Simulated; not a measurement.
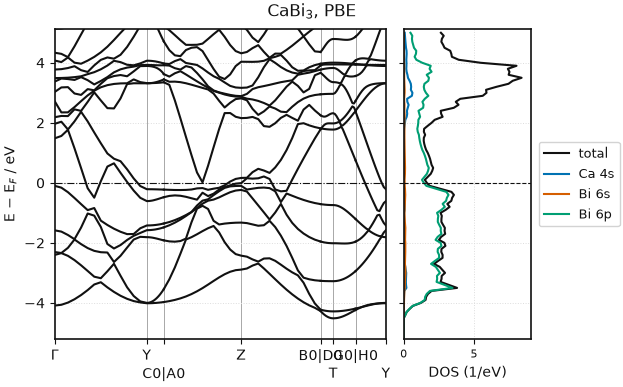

Band structure and density of states. Energies are counted from the Fermi level. The partial curves are projected on Löwdin-orthogonalised atomic shells; they sum to less than the total at higher energies, where shells without a projector contribute.

System: CaBi$_{3}$, space group Fmmm (No. 69), 4 atoms in the cell.

```xyz
4
Lattice="0.0000 3.3855 5.9169 3.3028 0.0000 5.9169 3.3028 3.3855 0.0000" Properties=species:S:1:pos:R:3 pbc="T T T"
Ca    0.0000    0.0000    0.0000
Bi    3.3028    3.3855    5.9169
Bi    3.3028    1.6927    2.9585
Bi    0.0000    1.6927    2.9585
```

DFT PBE, scalar-relativistic, plane waves, PAW, no spin polarisation, 10×10×10 k mesh, Gaussian smearing of 0.1 eV.

Q: Is there a gap at the Fermi level?

A: A metal: bands cross the Fermi level along this path.

Q: What carries the states at the Fermi level?

A: By projected weight, the states within 0.3 eV of the Fermi level are Bi 6p almost alone.

Q: What is the density of states at the Fermi level?

A: The density of states at the Fermi level isn't well fixed here: it changes fast, and within 0.3 eV it runs from 1.5 to 3.4 per eV and cell.

The structure is an invented one, so it need not be a known or stable phase. Spin-orbit coupling is left out, which matters for Bi.

Time and hardware: the PBE single point behind this (4 atoms in its input) took 2.3 min on one thread of Arm Neoverse V1, with a peak memory of 1.1 GiB. Command: `dft run input.yaml --threads 1 --pin off --max-ram 2560MiB --backend cpu --events-out ev --progress --plain --runs-dir out`. The host was shared, so the time is rough. The program was a development build.
